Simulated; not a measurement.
**Eu3MgB: what a guessed cell relaxes into**

The task: take a trial cell of Eu3MgB to zero force and stress.

Computed with an electronic-structure code (DFT PBE, scalar-relativistic, plane waves, PAW, unless a step's input says otherwise).

## Step 1: Starting point

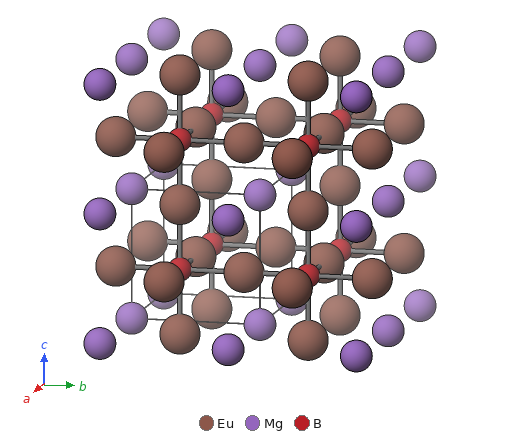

Start, viewed slightly off an axis; europium brown, magnesium purple, boron red. 2×2×2 cells are drawn. Atoms on the faces are drawn again on the opposite ones.

As a file:

```cif
data_structure
_symmetry_space_group_name_H-M 'Pm-3m'
_symmetry_Int_Tables_number 221
_cell_length_a 4.7263
_cell_length_b 4.7263
_cell_length_c 4.7263
_cell_angle_alpha 90.000
_cell_angle_beta 90.000
_cell_angle_gamma 90.000
_cell_volume 105.57
loop_
_atom_site_label
_atom_site_type_symbol
_atom_site_symmetry_multiplicity
_atom_site_Wyckoff_symbol
_atom_site_fract_x
_atom_site_fract_y
_atom_site_fract_z
_atom_site_occupancy
Eu1 Eu 3 c 0.00000 0.50000 0.50000 1
Mg1 Mg 1 a 0.00000 0.00000 0.00000 1
B1 B 1 b 0.50000 0.50000 0.50000 1
```

The cell is invented: species swapped into a database cell of EuNbO3 (Pm-3m, No. 221), with Mg on the Eu sites, B on the Nb sites and Eu on the O sites. The dimensions are guesses.

## Step 2: The guess as it stands, on a coarse mesh

The input, input.yaml:

```yaml
crystal:
  lattice:
    - [4.72627084, 0.0, 0.0]
    - [0.0, 4.72627084, 0.0]
    - [0.0, 0.0, 4.72627084]
  atoms:
    - { symbol: Eu, position: [0.0, 0.5, 0.5], spin: 7.0 }
    - { symbol: Eu, position: [0.5, 0.0, 0.5], spin: 7.0 }
    - { symbol: Eu, position: [0.5, 0.5, 0.0], spin: 7.0 }
    - { symbol: Mg, position: [0.0, 0.0, 0.0] }
    - { symbol: B, position: [0.5, 0.5, 0.5] }
basis:
  ecutwfc: 420
kpoints:
  mp_grid: { grid: [4, 4, 4] }
hamiltonian:
  xc: pbe
scf:
  occupations: { method: gaussian, width: 0.1 }
  lower_state_search: "off"
output:
  forces: true
  stress: true
  eigenvalues: true
  populations: true
magnetization:
  spin_polarized: true
```

Run with:

```console
$ dft run input.yaml --threads 1 --pin off --max-ram 2560MiB --backend cpu --events-out ev --progress --plain --runs-dir out
```

The log of the run, shortened:

```text
[...]
SCF converged after 16 iterations
Magnetization: 22.4876 μB (43.2438 up, 20.7562 down)
Absolute magnetization: 22.4888 μB (∫|ρ↑−ρ↓|, with the PAW one-centre terms)
Spin contamination: 0.0812 ħ² per cell (⟨S²⟩ above its minimum at these occupations)
Per-site moments (μB) at R_I (Å): [(6.4525679954299076, 0.97479336075), (6.4525679954299155, 0.97479336075), (6.452567995429914, 0.97479336075), (0.260297755332388, 1.3785659912838988), (0.10631702816112315, 0.97479336075)]
Free energy (F): -28375.798441 eV
[...]
E sigma→0 (E₀):  -28375.772523 eV
Entropy (-TS):   -0.051835 eV (-10.367 meV/atom)
Fermi energy:    13.267412 eV
[...]
--- Forces (eV/Å), atoms counted from 1 ---
  atom   1  Eu     0.00000000    -0.00000000    -0.00000000
  atom   2  Eu     0.00000000    -0.00000000     0.00000000
  atom   3  Eu     0.00000000    -0.00000000    -0.00000000
  atom   4  Mg     0.00000000     0.00000000     0.00000000
  atom   5  B      0.00000000    -0.00000000    -0.00000000
[...]
--- Stress (GPa, compression-positive) ---
       22.062616       0.000000       0.000000
        0.000000      22.062616       0.000000
        0.000000       0.000000      22.062616
  P = ⅓ Tr σ = 22.0626 GPa (220.626 kbar)
--- Band table (eV; the first three rows and the last of 20) ---
[...]
--- Löwdin populations: 5 sites ---
  site symbol       q [e]    m [muB]
     0     Eu     17.3612     7.4580
     1     Eu     17.3612     7.4580
     2     Eu     17.3612     7.4580
     3     Mg      8.6893    -0.0144
     4      B      3.0793     0.0479
  spilling = 0.002309 (of n_electrons = 64.000000)
```

It took 7.9 s on 1 thread of Intel Xeon Platinum 8488C (Sapphire Rapids), shared host; peak memory 0.47 GiB.

Per atom:

```tsv
atom	moment in the atom's sphere (μB)	Löwdin electrons
Eu1	6.45	17.36
Eu2	6.45	17.36
Eu3	6.45	17.36
Mg4	0.26	8.69
B5	0.11	3.08
```

The probe gives pressure 22.1 GPa, largest force 0.00 eV/Å, gap on this mesh none (metal). A cheap, loose relaxation comes first.

## Step 3: Rough relaxation on the coarse mesh

Changes to input.yaml since step 2:

```diff
@@ -27 +27,6 @@
   spin_polarized: true
+relax:
+  adjacent_minimum: "off"
+  f_tol: 0.04
+  max_steps: 70
+  cell: { stress_tol: 0.4 }
```

Run with:

```console
$ dft run input.yaml --threads 1 --pin off --max-ram 2560MiB --backend cpu --events-out ev --progress --plain --runs-dir out
```

The log of the run:

```text
Warning: RAYON_NUM_THREADS=1 ignored (pool sized by the plan → 1); use --threads N
Eu: projections on atomic orbitals take those of the free atom [Kr 4d10] 4f7 5s2 5p6 5d0 6s2, of charge +0.00 (hamiltonian.pseudopotentials.projection_atoms); the dataset's partial waves leave at most 1.0e-3 of an orbital's norm unspanned inside its sphere
Engine: dft, x86_64-unknown-linux-gnu
Pseudopotentials: kind: paw
Pseudopotential: Eu, paw, valence charge 17, recommended cutoff 420 eV (normal), Eu.paw
Pseudopotential: Mg, paw, valence charge 10, recommended cutoff 420 eV (normal), Mg.paw
Pseudopotential: B, paw, valence charge 3, recommended cutoff 420 eV (normal), B.paw
Functional definition: PBE
  parameter kappa = 0.804
  parameter beta = 0.06672455060314922
  exchange = pbe_x(kappa = kappa, mu = beta*pi^2/3)
  correlation = pbe_c(beta = beta)
Crystal: 5 atoms, lattice volume = 105.574 Å³
Basis set: ecut = 420 eV, 2103 PW (Γ), exchange–correlation on 64×64×64 points (8 copies of the dense FFT grid, shifted against one another)
Bands: 51, of which v1, the nominal top of the filled ones, is band 32 counted from 1 (31 counted from 0)
Symmetry: 48 space group operations
Space group: Pm-3m (ITA 221), of the structure as read, at distance tolerance 4.7e-5 Å
Magnetic group: BNS 221.92 (UNI 1594), of the structure as read, at distance tolerance 4.7e-5 Å
k-points: 10 of 64
Non-local potential: Eu, projectors of the file, l = 0: 3, l = 1: 2, l = 2: 2, l = 3: 3
Non-local potential: Mg, projectors of the file, l = 0: 3, l = 1: 2, l = 2: 1
Non-local potential: B, projectors of the file, l = 0: 2, l = 1: 2, l = 2: 1
PAW form: soft (Blöchl's): semilocal exchange-correlation on the pseudo side does not see the compensation charge
PAW one-centre angular grid: Eu, 590 points (default); XC on 64 Gauss nodes
PAW one-centre angular grid: Mg, 110 points (default); XC on 64 Gauss nodes
PAW one-centre angular grid: B, 110 points (default); XC on 64 Gauss nodes
Initial density: superposition of atomic densities (chi_scale 0.1, normalization cell)
Starting moments: Σ|m| = 21 μB on 3 of 5 sites
Initial wavefunctions: pseudopotential atomic-orbital guess
Functional: x = pbe(κ = 0.804, μ = 0.2195149727645171), c = pbe(β = 0.06672455060314922)
SCF iter   1: F=—  HF=-28375.150199 eV  |F-HF|=—  |Δ(HF+E_count)|=         —  Δρ=2.71e-1 (↑2.71e-1 ↓2.63e-1)  dr2=3.16e1  dr2_m=6.67e1  M=21.888 μB ∫|m|=22.208 μB  β_m=1.00  ethr=3.10e-3  ⟨swp⟩=6.0  Hψ=3483  notcnv=0
preconditioner: auto → Kerker (q_TF=auto, 2.510 Å⁻¹)  [metal: Δε(μ)=0.049 eV  Ē_g=10.398 eV  σ=0.100 eV  W_gap=0.27  n_scr=26 (ndim 8)  ℏωp=25.6 eV  f_vac=0.000  D(μ)=4.87/eV (n_scr^D=32)]
spin=Collinear: Kerker preconditioning applied to the charge; magnetization (m = ρ↑ − ρ↓) channel mixes plain (no charge-response kernel on spin).
SCF iter   2: F=—  HF=-28357.589062 eV  |F-HF|=—  |Δ(HF+E_count)|=    1.76e1  Δρ=4.46e-2 (↑4.46e-2 ↓3.75e-2)  dr2=1.46e1  dr2_m=7.49e-1  M=21.703 μB ∫|m|=22.083 μB  β_m=1.00  ethr=3.10e-3  ⟨swp⟩=3.1  Hψ=2577  notcnv=0  defer=57
preconditioner: auto → Resta (q_TF=auto, 2.510 Å⁻¹)  ε∞=7.1  [insulator: Δε(μ)=0.105 eV  Ē_g=10.314 eV  σ=0.100 eV  W_gap=0.54  n_scr=26 (ndim 8)  ℏωp=25.6 eV  f_vac=0.000  D(μ)=4.06/eV (n_scr^D=26)  ε∞_Penn≈7.1]
spin=Collinear: Resta preconditioning applied to the charge; magnetization (m = ρ↑ − ρ↓) channel mixes plain (no charge-response kernel on spin).
SCF iter   3: F=—  HF=-28359.856444 eV  |F-HF|=—  |Δ(HF+E_count)|=    2.27e0  Δρ=7.82e-2 (↑7.82e-2 ↓1.17e-2)  dr2=5.32e0  dr2_m=1.39e0  M=20.596 μB ∫|m|=20.694 μB  β_m=0.30  ethr=3.10e-3  ⟨swp⟩=4.0  Hψ=2477  notcnv=0  defer=51
SCF iter   4: F=—  HF=-28368.445388 eV  |F-HF|=—  |Δ(HF+E_count)|=    8.59e0  Δρ=3.71e-2 (↑3.71e-2 ↓1.33e-2)  dr2=1.78e0  dr2_m=3.95e-1  M=22.731 μB ∫|m|=22.743 μB  β_m=1.00  ethr=3.10e-3  ⟨swp⟩=2.6  Hψ=2075  notcnv=0  defer=53
SCF iter   5: F=—  HF=-28372.300790 eV  |F-HF|=—  |Δ(HF+E_count)|=    3.86e0  Δρ=3.29e-2 (↑3.29e-2 ↓8.68e-3)  dr2=1.80e0  dr2_m=1.96e-1  M=23.000 μB ∫|m|=23.000 μB  β_m=1.00  ethr=2.78e-3  ⟨swp⟩=2.2  Hψ=1850  notcnv=0  defer=53
SCF iter   6: F=—  HF=-28374.226690 eV  |F-HF|=—  |Δ(HF+E_count)|=    1.93e0  Δρ=1.50e-2 (↑1.50e-2 ↓5.26e-3)  dr2=1.90e-1  dr2_m=8.90e-2  M=22.219 μB ∫|m|=22.219 μB  β_m=0.30  ethr=2.78e-3  ⟨swp⟩=3.2  Hψ=1952  notcnv=0  defer=52
Mixer restart at iter 6: flushing history
spin-set hold released at iteration 6 (site moments contracting): the magnetisation degrees of freedom join the quasi-Newton model from the next iteration; the mixer history was flushed
SCF iter   7: F=—  HF=-28375.067403 eV  |F-HF|=—  |Δ(HF+E_count)|=   8.41e-1  Δρ=1.63e-2 (↑1.63e-2 ↓4.90e-3)  dr2=3.24e-1  dr2_m=4.42e-2  M=22.787 μB ∫|m|=22.787 μB  β_m=0.65  ethr=2.97e-4  ⟨swp⟩=2.3  Hψ=1871  notcnv=0  defer=52
SCF iter   8: F=—  HF=-28375.962998 eV  |F-HF|=—  |Δ(HF+E_count)|=   8.96e-1  Δρ=7.07e-2 (↑7.07e-2 ↓9.49e-3)  dr2=4.26e0  dr2_m=1.35e0  M=20.975 μB ∫|m|=20.987 μB  β_m=0.25  ethr=2.97e-4  ⟨swp⟩=4.0  Hψ=2315  notcnv=0  defer=52  recentre
SCF iter   9: F=—  HF=-28375.604761 eV  |F-HF|=—  |Δ(HF+E_count)|=   3.58e-1  Δρ=2.98e-3 (↑1.56e-3 ↓2.98e-3)  dr2=1.14e-2  dr2_m=3.96e-3  M=22.481 μB ∫|m|=22.481 μB  β_m=0.38  ethr=2.97e-4  ⟨swp⟩=2.9  Hψ=2132  notcnv=0  defer=52
SCF iter  10: F=—  HF=-28375.797465 eV  |F-HF|=—  |Δ(HF+E_count)|=   1.93e-1  Δρ=1.55e-3 (↑1.55e-3 ↓1.17e-3)  dr2=7.94e-4  dr2_m=1.73e-3  M=22.452 μB ∫|m|=22.452 μB  β_m=0.65  ethr=1.78e-5  ⟨swp⟩=2.1  Hψ=1885  notcnv=0  defer=52
SCF iter  11: F=—  HF=-28375.798455 eV  |F-HF|=—  |Δ(HF+E_count)|=   9.89e-4  Δρ=1.54e-3 (↑1.54e-3 ↓3.54e-4)  dr2=1.47e-3  dr2_m=8.22e-4  M=22.450 μB ∫|m|=22.450 μB  β_m=0.65  ethr=1.24e-6  ⟨swp⟩=2.0  Hψ=1504  notcnv=0  defer=52
SCF iter  12: F=—  HF=-28375.798443 eV  |F-HF|=—  |Δ(HF+E_count)|=   1.17e-5  Δρ=7.67e-4 (↑7.67e-4 ↓1.03e-4)  dr2=4.86e-4  dr2_m=1.59e-4  M=22.468 μB ∫|m|=22.468 μB  β_m=0.83  ethr=1.24e-6  ⟨swp⟩=1.0  Hψ=968  notcnv=0  defer=52
SCF iter  13: F=—  HF=-28375.798413 eV  |F-HF|=—  |Δ(HF+E_count)|=   2.97e-5  Δρ=3.24e-4 (↑3.24e-4 ↓4.76e-5)  dr2=9.29e-5  dr2_m=2.69e-5  M=22.478 μB ∫|m|=22.478 μB  β_m=0.89  ethr=7.59e-7  ⟨swp⟩=1.0  Hψ=968  notcnv=0  defer=52
SCF iter  14: F=—  HF=-28375.798441 eV  |F-HF|=—  |Δ(HF+E_count)|=   2.73e-5  Δρ=3.01e-5 (↑3.01e-5 ↓1.24e-5)  dr2=8.98e-7  dr2_m=3.06e-7  M=22.485 μB ∫|m|=22.485 μB  β_m=0.94  ethr=1.45e-7  ⟨swp⟩=1.1  Hψ=987  notcnv=0  defer=52
SCF iter  15: F=—  HF=-28375.798441 eV  |F-HF|=—  |Δ(HF+E_count)|=   6.35e-7  Δρ=3.11e-5 (↑3.11e-5 ↓6.73e-6)  dr2=1.02e-6  dr2_m=2.40e-7  M=22.488 μB ∫|m|=22.488 μB  β_m=0.94  ethr=1.40e-9  ⟨swp⟩=2.2  Hψ=1493  notcnv=0  defer=52
SCF iter  16: F=-28375.798441 eV  HF=-28375.798441 eV  |F-HF|=1.20e-8  |Δ(HF+E_count)|=   8.29e-9  Δρ=4.53e-6 (↑4.53e-6 ↓2.33e-6)  dr2=1.88e-8  dr2_m=8.63e-9  M=22.488 μB ∫|m|=22.488 μB  ethr=1.56e-10  ⟨swp⟩=11.7  Hψ=4820  notcnv=0
SCF 1 converged in 16 iterations: F = -28375.798441 eV  dr2 = 1.88e-8
relax step   1: F+E_penalty+E_count = -28375.79844112 eV  Δ(F+E_penalty+E_count) = +0.000e0 eV  max|allowed force component| = 4.794e-29 eV/Å  Δτ_max = 0.0000 Å  P = +22.063 GPa  Ω = 105.574 Å³  (16 SCF iters, dr2 threshold 1.00e-7 eV, accepted)
[... from here on, the SCF cycles and remarks between the steps are left out ...]
relax step   2: F+E_penalty+E_count = -28377.40852105 eV  Δ(F+E_penalty+E_count) = -1.610e0 eV  max|allowed force component| = 6.653e-30 eV/Å  Δτ_max = 0.0000 Å  P = +10.796 GPa  Ω = 121.779 Å³  energy of the carried Pulay correction = -6.283e-3 eV  (11 SCF iters, dr2 threshold 5.00e-7 eV, accepted)
relax step   3: F+E_penalty+E_count = -28378.15892000 eV  Δ(F+E_penalty+E_count) = -7.504e-1 eV  max|allowed force component| = 1.078e-29 eV/Å  Δτ_max = 0.0000 Å  P = +3.412 GPa  Ω = 139.563 Å³  energy of the carried Pulay correction = -1.223e-2 eV  (11 SCF iters, dr2 threshold 5.00e-7 eV, accepted)
relax step   4: F+E_penalty+E_count = -28378.27304471 eV  Δ(F+E_penalty+E_count) = -1.141e-1 eV  max|allowed force component| = 2.254e-29 eV/Å  Δτ_max = 0.0000 Å  P = +0.414 GPa  Ω = 149.638 Å³  energy of the carried Pulay correction = -1.524e-2 eV  (11 SCF iters, dr2 threshold 5.00e-7 eV, accepted)
relax step   5: F+E_penalty+E_count = -28378.27459899 eV  Δ(F+E_penalty+E_count) = -1.554e-3 eV  max|allowed force component| = 1.044e-29 eV/Å  Δτ_max = 0.0000 Å  P = +0.010 GPa  Ω = 151.145 Å³  energy of the carried Pulay correction = -1.567e-2 eV  (9 SCF iters, dr2 threshold 4.28e-7 eV, accepted)
relax step   6: F+E_penalty+E_count = -28378.33872004 eV  Δ(F+E_penalty+E_count) = -6.412e-2 eV  max|allowed force component| = 1.178e-29 eV/Å  Δτ_max = 0.0000 Å  P = +0.826 GPa  Ω = 151.145 Å³  stress off target by 8.26e-1 GPa  SCF on the basis re-selected at this cell (its energy is not comparable with the rows above)  (9 SCF iters)
relax step   7: F+E_penalty+E_count = -28378.34774593 eV  Δ(F+E_penalty+E_count) = -9.026e-3 eV  max|allowed force component| = 4.122e-30 eV/Å  Δτ_max = 0.0000 Å  P = +0.228 GPa  Ω = 154.276 Å³  energy of the carried Pulay correction = -1.169e-3 eV  (8 SCF iters, dr2 threshold 5.00e-7 eV, accepted)
relax step   8: F+E_penalty+E_count = -28378.34883188 eV  Δ(F+E_penalty+E_count) = -1.086e-3 eV  max|allowed force component| = 1.476e-29 eV/Å  Δτ_max = 0.0000 Å  P = +0.228 GPa  Ω = 154.276 Å³  stress off target by 2.28e-1 GPa  SCF on the basis re-selected at this cell (its energy is not comparable with the rows above)  (8 SCF iters)
basis re-selected at this cell: Δ(F+E_penalty+E_count) = -1.086e-3 eV, ΔP = -0.000 GPa vs the last step (what re-selecting the basis moved, of the pressure what is left beyond the Pulay correction that the steps carried, after the strain that the cell walked since its last selection, with what the two solves' SCF thresholds leave and, on support functions, any second-order correction that the steps lacked; it is no measure of the basis error at this ecutwfc). This SCF's stress stands 2.28e-1 GPa from its target on what of the cell is left free (relax.cell.stress_tol is 4.00e-1 GPa) and its largest allowed force component is 1.48e-29 eV/Å (relax.f_tol is 4.00e-2 eV/Å): within both
SCF converged after 8 iterations
Magnetization: 22.9961 μB (43.4981 up, 20.5019 down)
Absolute magnetization: 22.9973 μB (∫|ρ↑−ρ↓|, with the PAW one-centre terms)
Spin contamination: 0.0415 ħ² per cell (⟨S²⟩ above its minimum at these occupations)
Per-site moments (μB) at R_I (Å): [(6.693664134548539, 1.1061828136219742), (6.693664134548539, 1.1061828136219742), (6.693664134548536, 1.1061828136219742), (0.3209498540801585, 1.5643787374882256), (0.21389063396619026, 1.1061828136219742)]
Free energy (F): -28378.348832 eV
Harris-Foulkes:  -28378.348832 eV  (|F-HF|=8.00e-11)
Internal energy: -28378.293521 eV  (E = F + TS)
E sigma→0 (E₀):  -28378.321176 eV
Entropy (-TS):   -0.055311 eV (-11.062 meV/atom)
Fermi energy:    8.460856 eV
--- Per-component energies (eV) ---
  E_band       = -479.135241
  E_kinetic    = 1182.601166
  E_local      = -8147.037431  (includes V_loc(G=0)·N_el)
  E_nonlocal   = 1504.850227
  E_hartree    = 3173.686149
  E_xc         = -595.446826
  E_vxc        = -687.362973  (∫ρ·V_xc dr)
  E_paw        = -19521.912437  (= ΣΔE_a)
  E_vpaw       = -679.558029  (= ΣTr[D̂ρ^β])
  E_aug_tail   = -0.000006  (compensation charges beyond the density's cutoff)
  E_ewald      = -5975.034364
  E_smearing   = -0.055311  (= −TS)
  E_closure    = 0.000000  (closes the sum)
  Σ components = -28378.348832   (vs F -28378.348832, Δ=0.00e0)
--- Forces (eV/Å), atoms counted from 1 ---
  atom   1  Eu    -0.00000000    -0.00000000     0.00000000
  atom   2  Eu    -0.00000000     0.00000000     0.00000000
  atom   3  Eu    -0.00000000     0.00000000     0.00000000
  atom   4  Mg    -0.00000000     0.00000000    -0.00000000
  atom   5  B     -0.00000000    -0.00000000    -0.00000000
  max |Σ_I F_I| component: 2.61e-29 eV/Å
--- Stress (GPa, compression-positive) ---
        0.227634       0.000000      -0.000000
        0.000000       0.227634       0.000000
       -0.000000       0.000000       0.227634
  P = ⅓ Tr σ = 0.2276 GPa (2.276 kbar)
--- Band table (eV; the first three rows and the last of 20) ---
  k-point 0 ↑: bands = ["-67.6220", "-34.3797", "-34.3797", "-34.3797", "-32.8462", "-32.7979", "-32.7979", "-11.7858", "-11.7858", "-11.7858", "-11.5664", "-11.5664", "-11.5664", "-11.3665", "-11.3665", "-11.3665", "1.5625", "4.3202", "7.6609", "7.6609", "7.6609", "7.7694", "7.7694", "7.9592", "7.9704", "7.9704", "7.9704", "7.9939", "7.9939", "7.9939", "8.0423", "8.0423", "8.0423", "8.1227", "8.1227", "8.1227", "8.1343", "8.1343", "8.1343", "8.1412", "8.1412", "8.4762", "8.4762", "8.4762", "9.0043", "9.0043", "9.0043", "11.0946", "11.0946", "11.0946", "11.4973"]
[... 3 lines left out ...]
--- Relaxed structure (6 steps of the walk, 6 accepted, 2 SCFs on fresh bases) ---
  F+E_penalty+E_count = -28378.34883188 eV   max|allowed force component| = 1.476e-29 eV/Å   (the final SCF, on the basis selected at the relaxed cell)
  cell:  # Å, volume = 154.2762 Å³
    - [5.363310611500482, -6.600322413577089e-34, -7.703719777548943e-34]
    - [1.0091070437778954e-33, 5.363310611500482, -5.7777898331617076e-34]
    - [6.419766481290788e-34, -5.135813185032629e-34, 5.363310611500482]
  atoms:
    - { symbol: Eu, position: [-9.677997247194961e-36, 0.5, 0.5] }
    - { symbol: Eu, position: [0.5, 2.5892887371462932e-36, 0.5] }
    - { symbol: Eu, position: [0.5, 0.5, 4.881445979531618e-37] }
    - { symbol: Mg, position: [1.7488310815377122e-35, -3.820262072471352e-37, -1.2097496558917515e-36] }
    - { symbol: B, position: [0.5, 0.5, 0.5] }
--- Löwdin populations: 5 sites ---
  site symbol       q [e]    m [muB]
     0     Eu     17.1055     7.5180
     1     Eu     17.1055     7.5180
     2     Eu     17.1055     7.5180
     3     Mg      8.9342    -0.0231
     4      B      3.4250     0.2189
  spilling = 0.005070 (of n_electrons = 64.000000)
```

Run time: 63 s. Hardware: 1 thread of Intel Xeon Platinum 8488C (Sapphire Rapids), shared host; peak memory 0.55 GiB.

Relaxation path:

```
step  E - E(step 1) (eV/cell)  largest force component (eV/Å)  pressure (GPa)  volume (Å³)
   1                   0.0000                          0.0000           22.06       105.57
   2                  -1.6101                          0.0000           10.80       121.78
   3                  -2.3605                          0.0000            3.41       139.56
   4                  -2.4746                          0.0000            0.41       149.64
   5                  -2.4762                          0.0000            0.01       151.14
   6                  -2.5403                          0.0000            0.83       151.14
   7                  -2.5493                          0.0000            0.23       154.28
   8                  -2.5504                          0.0000            0.23       154.28
```

Step 1 is the start. Steps 6, 8 each repeat the geometry before them on a plane-wave basis chosen anew, so the energy can jump there without any move.

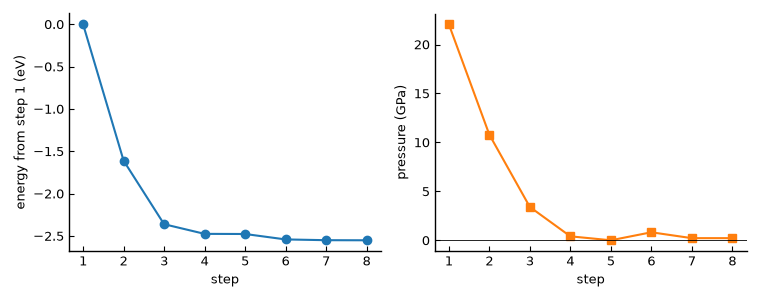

Energy and pressure along the relaxation.

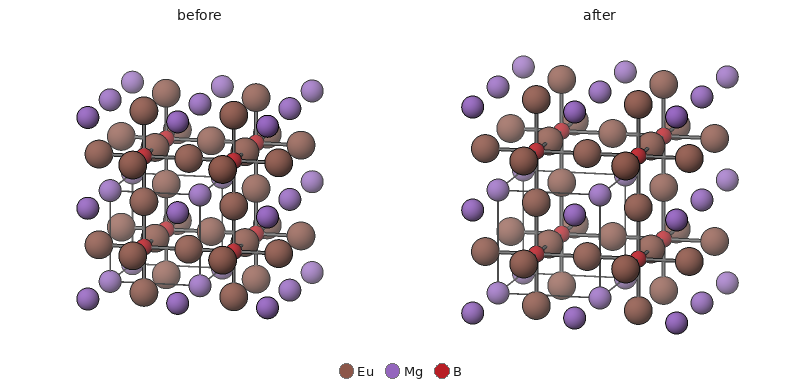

Before and after, at one scale.

|  | before | after | change |
| --- | --- | --- | --- |
| a (Å) | 4.726 | 5.363 | +13.5 % |
| b (Å) | 4.726 | 5.363 | +13.5 % |
| c (Å) | 4.726 | 5.363 | +13.5 % |
| volume (Å³/atom) | 21.11 | 30.86 | +46.1 % |
| shortest distance (Å) | 2.363 | 2.682 | +13.5 % |
| space group (0.01 Å) | Pm-3m | Pm-3m | same |

The run keeps the 48 symmetry operations of the start, so it could not have lowered the symmetry.

By site:

```tsv
atom	moment in the atom's sphere (μB)	Löwdin electrons
Eu1	6.69	17.11
Eu2	6.69	17.11
Eu3	6.69	17.11
Mg4	0.32	8.93
B5	0.21	3.42
```

The Löwdin counts miss 0.32 of the 64 electrons, which the atomic orbitals do not span, so they are no charges.

(Part 1 of 2 ends here.)
